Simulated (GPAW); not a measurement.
**PbSe (Clausthalite): what the settings do to the optical spectrum**

Settings are changed, step by step, from a base run on PbSe (Clausthalite).

Program: GPAW 26.7.0. Level of theory: DFT, PBE, plane-wave PAW (GPAW data sets), scalar-relativistic, RPA, optical limit. Results are calculated unless marked as measured.

## 1. The starting structure

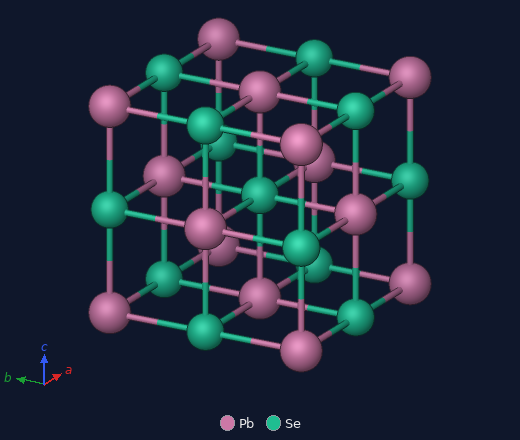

The cell as given, from a free direction (lead pink, selenium teal). This picture shows the conventional cell, with its axes. Some periodic images of atoms are drawn too.

## 2. Ground state

First the ground state: is it a metal or has it a gap?

This step: DFT, PBE, plane-wave PAW (GPAW data sets), scalar-relativistic, ground state (GPAW 26.7.0).

gs.py

```python
from ase import Atoms
from ase.dft.bandgap import bandgap
from gpaw import GPAW, PW, FermiDirac

atoms = Atoms(['Pb', 'Se'],
              cell=[[0.000000000000, 3.060650000000, 3.060650000000],
                    [3.060650000000, 0.000000000000, 3.060650000000],
                    [3.060650000000, 3.060650000000, 0.000000000000]],
              scaled_positions=[[0.000000000000, 0.000000000000, 0.000000000000],
                                [0.500000000000, 0.500000000000, 0.500000000000]],
              pbc=[True, True, True])
atoms.calc = GPAW(mode=PW(500), xc='PBE', kpts={'size': (6, 6, 6), 'gamma': True},
                  occupations=FermiDirac(0.05), maxiter=150, txt='gs.txt')
print('energy (eV)', atoms.get_potential_energy())
print('Fermi level (eV)', atoms.calc.get_fermi_level())
print('valence electrons', atoms.calc.get_number_of_electrons())
print('gap (eV)', bandgap(atoms.calc, output=None)[0])
print('direct gap (eV)', bandgap(atoms.calc, direct=True, output=None)[0])
atoms.calc.write('gs.gpw')
```

The run is started by

```
> OMP_NUM_THREADS=1 python gs.py
```

Numbers of over 12 decimals in the logs are rounded to 6 here.

Log:

```text
__  _  _
 | _ |_)|_||  |
 |__||  | ||/\| - 26.7.0

Versions:
  Python: 3.12.14
  ASE:    3.29.0
  Numpy:  2.5.5
  Scipy:  1.18.1
  Libxc:  7.0.0

Input parameters:
  mode=PW(ecut=500.0),
  kpts=MonkhorstPack(size=(6, 6, 6), gamma=True),
  maxiter=150,
  occupations=Occupations(name='fermi-dirac', width=0.05, fixmagmom=False),
  xc=XC(name='PBE')

Diagonalizing LCAO Hamiltonian
Converting LCAO to pw mode

[...]
|          2 |       -10.720 |     2.000 |
|          3 |       -10.720 |     2.000 |
[...]
|         11 |        10.792 |     0.000 |
|         12 |        10.792 |     0.000 |

Gap: 0.244 eV
Transition (v -> c):
  (s=0, k=15, n=9, [0.50, 0.50, 0.50]) -> (s=0, k=15, n=10, [0.50, 0.50, 0.50])
No difference between direct/indirect transitions

--- standard output ---
energy (eV) -8.396356
Fermi level (eV) 6.261444
valence electrons 20.0
gap (eV) 0.243829
direct gap (eV) 0.243829
[key lines of the parts left out:]
Converged in 8 steps
Free energy:      -8.396874
dipole moment: (-25.873335, -25.873335, -25.873335)  # |e|*Ang
```

Run time: 11 s. Hardware: 1 thread of Arm Neoverse N1, shared host; peak memory 0.14 GiB.

Read-outs, printed or worked out from the files:

```
energy                 : -8.396 eV
Fermi energy           : 6.261 eV
gap on the k-mesh      : 0.2438 eV
direct gap on the mesh : 0.2438 eV
electrons              : 20
```

There is a gap, 0.24 eV on this mesh (points off the mesh can give less), so no carriers' term is needed.

## 3. Bands for the response

The response needs many more empty bands than the density does.

This step: DFT, PBE, plane-wave PAW (GPAW data sets), scalar-relativistic, bands at fixed density (GPAW 26.7.0).

nscf.py

```python
from ase.dft.bandgap import bandgap
from gpaw import GPAW, FermiDirac

calc = GPAW('gs.gpw').fixed_density(kpts={'size': (10, 10, 10), 'gamma': True}, nbands=44, convergence={'bands': 38},
                                    occupations=FermiDirac(0.001), txt='nscf.txt')
print('gap (eV)', bandgap(calc, output=None)[0])
print('direct gap (eV)', bandgap(calc, direct=True, output=None)[0])
print('top band over the Fermi level (eV)', min(calc.get_eigenvalues(kpt=k)[37] for k in range(len(calc.get_ibz_k_points()))) - calc.get_fermi_level())
calc.write('full.gpw', mode='all')
```

The run is started by

```
> OMP_NUM_THREADS=1 python nscf.py
```

Log:

```text
Diagonalizing LCAO Hamiltonian
Converting LCAO to pw mode
convergence criteria:
- Maximum integral of absolute [eigenst]ate change: 4e-08 eV^2 / valence electron
maximum number of iterations: 150

SCF iterations
|iter     |      energy | eigst |  dens |
|iter:   1||             | +3.64 |       |
|iter:   2||             | +2.22 |       |
|iter:   3||             | +1.35 |       |
[...]
|iter:  16||             | -6.98 |       |
|iter:  17||             | -7.36 |       |
|iter:  18||             | -7.74c|       |
SCF steps: 18
  __  _  _
 | _ |_)|_||  |
 |__||  | ||/\| - 26.7.0

Versions:
  Python: 3.12.14
  ASE:    3.29.0
  Numpy:  2.5.5
  Scipy:  1.18.1
  Libxc:  7.0.0

Input parameters:
  mode=PW(ecut=500.0),
  convergence={'bands': 38},
  gpts=array([24, 24, 24]),
  kpts=MonkhorstPack(size=(10, 10, 10), gamma=True),
  maxiter=150,
  nbands=44,
  occupations=Occupations(name='fermi-dirac', width=0.001, fixmagmom=False),
  parallel={},
  xc=XC(name='PBE')

--- standard output ---
gap (eV) 0.243829
direct gap (eV) 0.243829
top band over the Fermi level (eV) 28.691246
```

Elapsed: 2.6 min, on 1 thread; peak memory 0.21 GiB.

## 4. Dielectric function, RPA

Local fields let the induced charge screen the field inside the cell, which as a rule lowers ε, most along directions where the density is uneven.

This step: DFT, PBE, plane-wave PAW (GPAW data sets), scalar-relativistic, RPA, optical limit (GPAW 26.7.0).

df.py

```python
from gpaw.response.df import DielectricFunction

df = DielectricFunction('full.gpw', frequencies={'type': 'nonlinear', 'domega0': 0.03, 'omega2': 8},
                        ecut=50,
                        eta=0.15,
                        nbands=38,
                        txt='df.txt')
for direction in ['x']:
    df.get_dielectric_function(xc='RPA', direction=direction, filename=f'df_{direction}.csv')
```

The run is started by

```
> OMP_NUM_THREADS=1 python df.py
```

Log:

```text
Using integrator: PointIntegrator
NonLinearFrequencyDescriptor(from 0.000 to 49.845 eV, 465 points)
Nonperiodic BCs:  [False False False]
Using integrator: PointIntegrator
NonLinearFrequencyDescriptor(from 0.000 to 49.845 eV, 465 points)
Nonperiodic BCs:  [False False False]

Calculating chi0 body with:
    Ground state adapter containing:
    Number of spins: 1
    Number of kpoints: 1000
    Number of irreducible kpoints: 47
    Number of completely occupied states: 10
    Number of partially occupied states: 10

    Linear response parametrization:
    q_c: [0.0, 0.0, 0.0]
[...]
Calculating chi0 optical extensions with:
    Ground state adapter containing:
    Number of spins: 1
    Number of kpoints: 1000
    Number of irreducible kpoints: 47
    Number of completely occupied states: 10
    Number of partially occupied states: 10

    Linear response parametrization:
    Number of frequency points: 465
    Planewave cutoff: 50.0
    Number of bands: 38
    Number of planewaves: 59
    Broadening (eta): 0.15
Integrating chi0 head and wings.

Symmetries of q_c:
    Direct symmetries (Uq -> q): 48
    Indirect symmetries (TUq -> q): 0
In total 48 allowed symmetries.

47 groups of equivalent kpoints. 95.3% reduction.

Integral kind: spectral function wings
```

Elapsed: 21 s, on 1 thread; peak memory 0.3 GiB.

Read-outs, printed or worked out from the files:

| Item | Value |
| --- | --- |
| electronic dielectric constant ε∞, mean over x, y and z (by symmetry where fewer were run) | 27.40 |

The Im ε, E ∥ x has structure finer than the step of the table below, so its rows give means over 1 eV, whole bins alone (the curve runs from 0 to 14.0 eV). Peaks (eV: height): 0.2: 7.99, 2.4: 50.2.

Sum at mesh points, not converged in k; values under the direct gap are tails of Lorentzian lines. Table of Im ε, E ∥ x by photon energy; means over each step:

```
photon energy (eV)  Im ε, E ∥ x
                 1         5.30
                 2         25.5
                 3         21.4
                 4         9.38
                 5         3.85
                 6         2.58
                 7         2.36
                 8         2.63
                 9         1.98
                10         1.52
                11         1.23
                12         1.09
                13        0.976
```

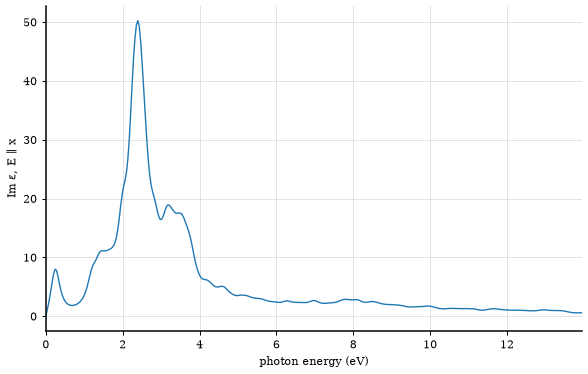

Im ε, E ∥ x against photon energy.

## 5. Scissors of 0.4 eV

The gap is opened by hand; the transitions move up and the static response falls.

df.py: that of step 4 with these lines changed.

```diff
@@ -6,2 +6,3 @@
                         nbands=38,
+                        eshift=0.4,
                         txt='df.txt')
```

The run is started by

```
> OMP_NUM_THREADS=1 python df.py
```

Log:

```text
Using integrator: PointIntegrator
NonLinearFrequencyDescriptor(from 0.000 to 49.845 eV, 465 points)
Nonperiodic BCs:  [False False False]
Using integrator: PointIntegrator
NonLinearFrequencyDescriptor(from 0.000 to 49.845 eV, 465 points)
Nonperiodic BCs:  [False False False]

Calculating chi0 body with:
    Ground state adapter containing:
    Number of spins: 1
    Number of kpoints: 1000
    Number of irreducible kpoints: 47
    Number of completely occupied states: 10
    Number of partially occupied states: 10

    Linear response parametrization:
    q_c: [0.0, 0.0, 0.0]
[...]
Calculating chi0 optical extensions with:
    Ground state adapter containing:
    Number of spins: 1
    Number of kpoints: 1000
    Number of irreducible kpoints: 47
    Number of completely occupied states: 10
    Number of partially occupied states: 10

    Linear response parametrization:
    Number of frequency points: 465
    Planewave cutoff: 50.0
    Number of bands: 38
    Number of planewaves: 59
    Broadening (eta): 0.15
Integrating chi0 head and wings.

Symmetries of q_c:
    Direct symmetries (Uq -> q): 48
    Indirect symmetries (TUq -> q): 0
In total 48 allowed symmetries.

47 groups of equivalent kpoints. 95.3% reduction.

Integral kind: spectral function wings
```

Wall time 21 s (1 thread); peak memory 0.3 GiB.

Read-outs, printed or worked out from the files:

```
electronic dielectric constant ε∞, mean over x, y and z (by symmetry where fewer were run) : 21.01
```

The runs together. Im ε against photon energy; read off at these points:

```
photon energy (eV)  base run  scissors of 0.4 eV
              0.00         0                   0
              0.24      7.94               0.961
              0.50      2.57                4.69
              1.00      3.60                2.30
              1.50      11.1                5.83
              2.00      21.2                11.3
              2.39      50.2                20.9
              2.50      43.5                24.8
              2.78      21.1                50.3
              3.00      16.5                33.0
              3.50      17.5                18.1
              4.00      7.00                16.7
              4.50      4.99                6.33
              5.00      3.52                5.09
              5.50      3.05                3.62
              6.00      2.40                2.98
              6.50      2.36                2.38
              7.00      2.64                2.36
              7.50      2.32                2.41
              8.00      2.79                2.51
              8.50      2.49                2.81
              9.00      1.97                2.40
              9.50      1.57                1.94
             10.00      1.69                1.62
             10.50      1.32                1.56
             11.00      1.29                1.34
             11.50      1.16                1.27
             12.00      1.06                1.25
             12.50     0.963                1.04
             13.00      1.07               0.936
             13.50     0.868                1.01
```

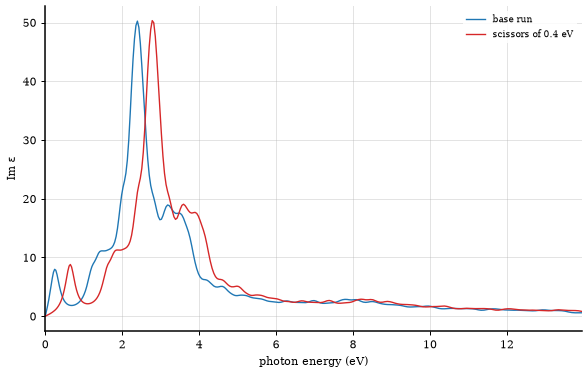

Im ε against photon energy.

ε∞ goes from 27.4 to 21.0, at about the same cost with the bands' step included (this step alone took 21 s, against 21 s).

## 6. Scissors of 0.8 eV

A scissors shift moves all empty bands up rigidly, as a cheap stand-in for the quasiparticle correction.

df.py: that of step 5 with these lines changed.

```diff
@@ -6,3 +6,3 @@
                         nbands=38,
-                        eshift=0.4,
+                        eshift=0.8,
                         txt='df.txt')
```

The run is started by

```
> OMP_NUM_THREADS=1 python df.py
```

Log:

```text
Using integrator: PointIntegrator
NonLinearFrequencyDescriptor(from 0.000 to 49.845 eV, 465 points)
Nonperiodic BCs:  [False False False]
Using integrator: PointIntegrator
NonLinearFrequencyDescriptor(from 0.000 to 49.845 eV, 465 points)
Nonperiodic BCs:  [False False False]

Calculating chi0 body with:
    Ground state adapter containing:
    Number of spins: 1
    Number of kpoints: 1000
    Number of irreducible kpoints: 47
    Number of completely occupied states: 10
    Number of partially occupied states: 10

    Linear response parametrization:
    q_c: [0.0, 0.0, 0.0]
[...]
Calculating chi0 optical extensions with:
    Ground state adapter containing:
    Number of spins: 1
    Number of kpoints: 1000
    Number of irreducible kpoints: 47
    Number of completely occupied states: 10
    Number of partially occupied states: 10

    Linear response parametrization:
    Number of frequency points: 465
    Planewave cutoff: 50.0
    Number of bands: 38
    Number of planewaves: 59
    Broadening (eta): 0.15
Integrating chi0 head and wings.

Symmetries of q_c:
    Direct symmetries (Uq -> q): 48
    Indirect symmetries (TUq -> q): 0
In total 48 allowed symmetries.

47 groups of equivalent kpoints. 95.3% reduction.

Integral kind: spectral function wings
```

The job ended after 21 s (1 thread; peak memory 0.3 GiB).

This step gave:

| Quantity | Value |
| --- | --- |
| electronic dielectric constant ε∞, mean over x, y and z (by symmetry where fewer were run) | 17.72 |

The Im ε has structure finer than the step of the table below, so its rows give means over 1 eV, whole bins alone (the curve runs from 0 to 14.0 eV). Peaks (eV: height): base run 0.2: 7.99, 2.4: 50.2; scissors of 0.8 eV 1.0: 9.02, 3.2: 50.4.

The runs together. Table of Im ε by photon energy; means over each step:

```
photon energy (eV)  base run  scissors of 0.8 eV
                 1      5.30                3.86
                 2      25.5                7.40
                 3      21.4                30.1
                 4      9.38                18.2
                 5      3.85                7.18
                 6      2.58                3.50
                 7      2.36                2.49
                 8      2.63                2.43
                 9      1.98                2.63
                10      1.52                1.85
                11      1.23                1.49
                12      1.09                1.23
                13     0.976                1.05
```

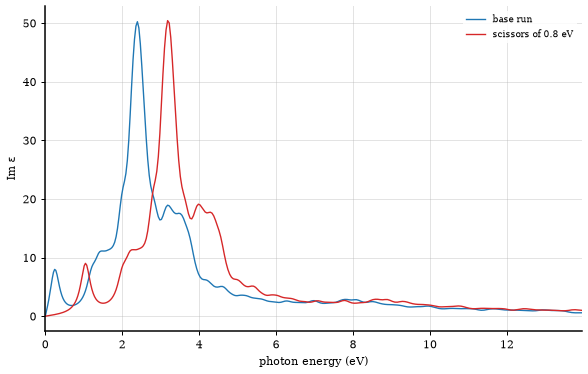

Im ε against photon energy.

ε∞ goes from 27.4 to 17.7, at about the same cost with the bands' step included (this step alone took 21 s, against 21 s).

## 7. Scissors of 1.2 eV

df.py: that of step 6 with these lines changed.

```diff
@@ -6,3 +6,3 @@
                         nbands=38,
-                        eshift=0.8,
+                        eshift=1.2,
                         txt='df.txt')
```

The run is started by

```
> OMP_NUM_THREADS=1 python df.py
```

Log:

```text
Using integrator: PointIntegrator
NonLinearFrequencyDescriptor(from 0.000 to 49.845 eV, 465 points)
Nonperiodic BCs:  [False False False]
Using integrator: PointIntegrator
NonLinearFrequencyDescriptor(from 0.000 to 49.845 eV, 465 points)
Nonperiodic BCs:  [False False False]

Calculating chi0 body with:
    Ground state adapter containing:
    Number of spins: 1
    Number of kpoints: 1000
    Number of irreducible kpoints: 47
    Number of completely occupied states: 10
    Number of partially occupied states: 10

    Linear response parametrization:
    q_c: [0.0, 0.0, 0.0]
[...]
Calculating chi0 optical extensions with:
    Ground state adapter containing:
    Number of spins: 1
    Number of kpoints: 1000
    Number of irreducible kpoints: 47
    Number of completely occupied states: 10
    Number of partially occupied states: 10

    Linear response parametrization:
    Number of frequency points: 465
    Planewave cutoff: 50.0
    Number of bands: 38
    Number of planewaves: 59
    Broadening (eta): 0.15
Integrating chi0 head and wings.

Symmetries of q_c:
    Direct symmetries (Uq -> q): 48
    Indirect symmetries (TUq -> q): 0
In total 48 allowed symmetries.

47 groups of equivalent kpoints. 95.3% reduction.

Integral kind: spectral function wings
```

Wall time 21 s (1 thread); peak memory 0.3 GiB.

Read-outs, printed or worked out from the files:

```
electronic dielectric constant ε∞, mean over x, y and z (by symmetry where fewer were run) : 15.60
main peak of Im epsilon, first axis                                                        : 3.591 eV
```

The Im ε has structure finer than the step of the table below, so its rows give means over 1 eV, whole bins alone (the curve runs from 0 to 14.0 eV). Peaks (eV: height): base run 0.2: 7.99, 2.4: 50.2; scissors of 1.2 eV 1.5: 9.04, 3.6: 50.6.

The runs together. Table of Im ε by photon energy; means over each step:

```
photon energy (eV)  base run  scissors of 1.2 eV
                 1      5.30                2.59
                 2      25.5                4.53
                 3      21.4                18.3
                 4      9.38                27.8
                 5      3.85                12.0
                 6      2.58                4.33
                 7      2.36                2.78
                 8      2.63                2.45
                 9      1.98                2.64
                10      1.52                2.18
                11      1.23                1.62
                12      1.09                1.30
                13     0.976                1.14
```

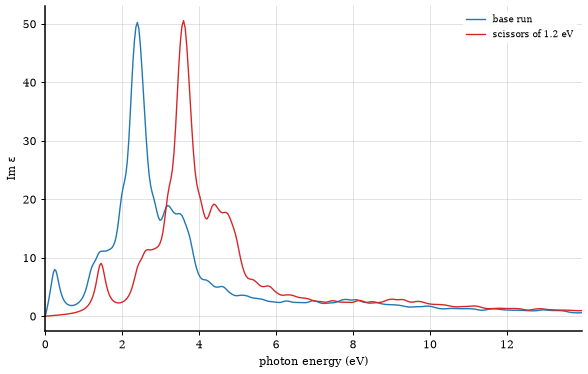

Im ε against photon energy.

ε∞ goes from 27.4 to 15.6, at about the same cost with the bands' step included (this step alone took 21 s, against 21 s).

## 8. Scissors of 1.6 eV

df.py: that of step 7 with these lines changed.

```diff
@@ -6,3 +6,3 @@
                         nbands=38,
-                        eshift=1.2,
+                        eshift=1.6,
                         txt='df.txt')
```

The run is started by

```
> OMP_NUM_THREADS=1 python df.py
```

Log:

```text
Using integrator: PointIntegrator
NonLinearFrequencyDescriptor(from 0.000 to 49.845 eV, 465 points)
Nonperiodic BCs:  [False False False]
Using integrator: PointIntegrator
NonLinearFrequencyDescriptor(from 0.000 to 49.845 eV, 465 points)
Nonperiodic BCs:  [False False False]

Calculating chi0 body with:
    Ground state adapter containing:
    Number of spins: 1
    Number of kpoints: 1000
    Number of irreducible kpoints: 47
    Number of completely occupied states: 10
    Number of partially occupied states: 10

    Linear response parametrization:
    q_c: [0.0, 0.0, 0.0]
[...]
Calculating chi0 optical extensions with:
    Ground state adapter containing:
    Number of spins: 1
    Number of kpoints: 1000
    Number of irreducible kpoints: 47
    Number of completely occupied states: 10
    Number of partially occupied states: 10

    Linear response parametrization:
    Number of frequency points: 465
    Planewave cutoff: 50.0
    Number of bands: 38
    Number of planewaves: 59
    Broadening (eta): 0.15
Integrating chi0 head and wings.

Symmetries of q_c:
    Direct symmetries (Uq -> q): 48
    Indirect symmetries (TUq -> q): 0
In total 48 allowed symmetries.

47 groups of equivalent kpoints. 95.3% reduction.

Integral kind: spectral function wings
```

Elapsed: 21 s, on 1 thread; peak memory 0.3 GiB.

Numbers from this step:

```
electronic dielectric constant ε∞, mean over x, y and z (by symmetry where fewer were run) : 14.04
main peak of Im epsilon, first axis                                                        : 3.992 eV
```

(Continued in part 2 of 2.)

[Machine, clock and banner lines and Python warnings are left out of the logs.]

[Logs are printed without paths, hosts, clocks, repeated set-up lines and the standing remarks that a program may print on its own settings, such as how far it seeks lower states.]

[Hosts, paths, dates, database ids (printed as entryN), source tags and the programs' standing remarks are cut or masked in the printed files.]
